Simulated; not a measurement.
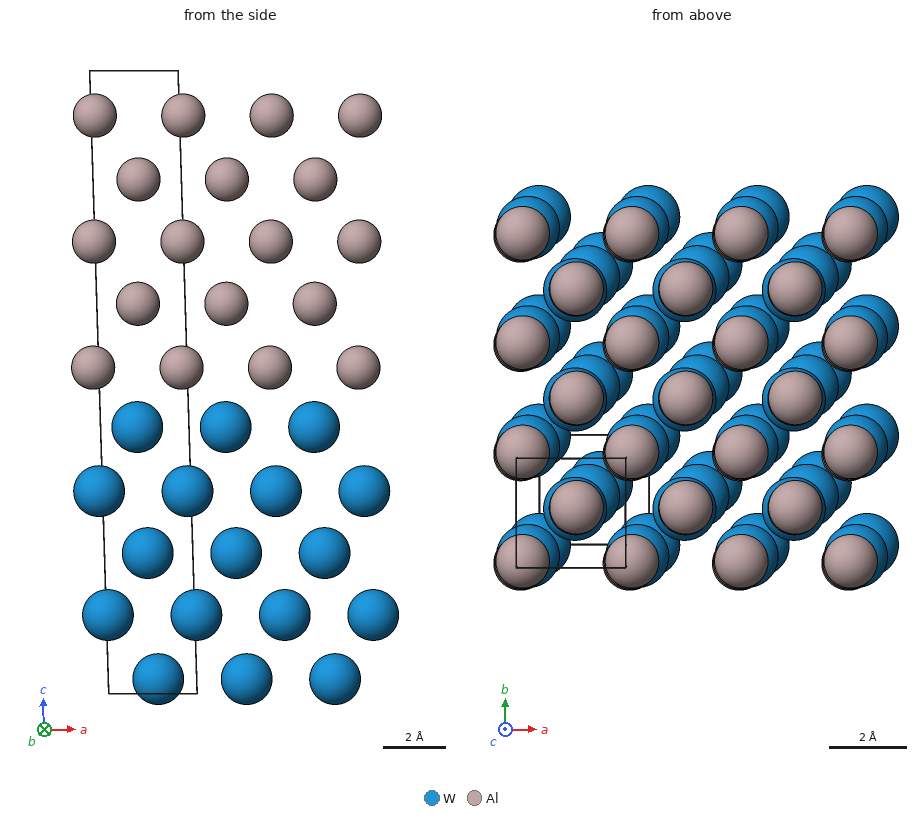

A spheres-only picture of a periodic stack of two materials, seen from the side and from above; the box is the simulation cell in a reduced setting, and 3×3 cells are drawn in the plane (a layer on the cell's face shows at both ends).

What does the stack consist of?

Answer. W (1 0 0) (Fm-3m, 5 atoms) and Al (1 0 0) (Fm-3m, 5 atoms).

Give the in-plane cell and the period of the stack.

Answer. The in-plane vectors are 2.85 and 2.85 Å long, those of W, to which Al is strained; the stack repeats after 20.1 Å.

The atoms and the stacking vector were relaxed with DFT PBE, scalar-relativistic, plane waves, PAW, the in-plane cell held. The two parents, named as they started, are listed structures, not always the stable forms, and thin layers can change their stacking on relaxation.

Time and hardware: the PBE cell relaxation behind this (10 atoms in its input) took 19 min on one thread of AMD EPYC (Zen 3), with a peak memory of 0.82 GiB. The host was shared, so the time is rough. The program was a development build.
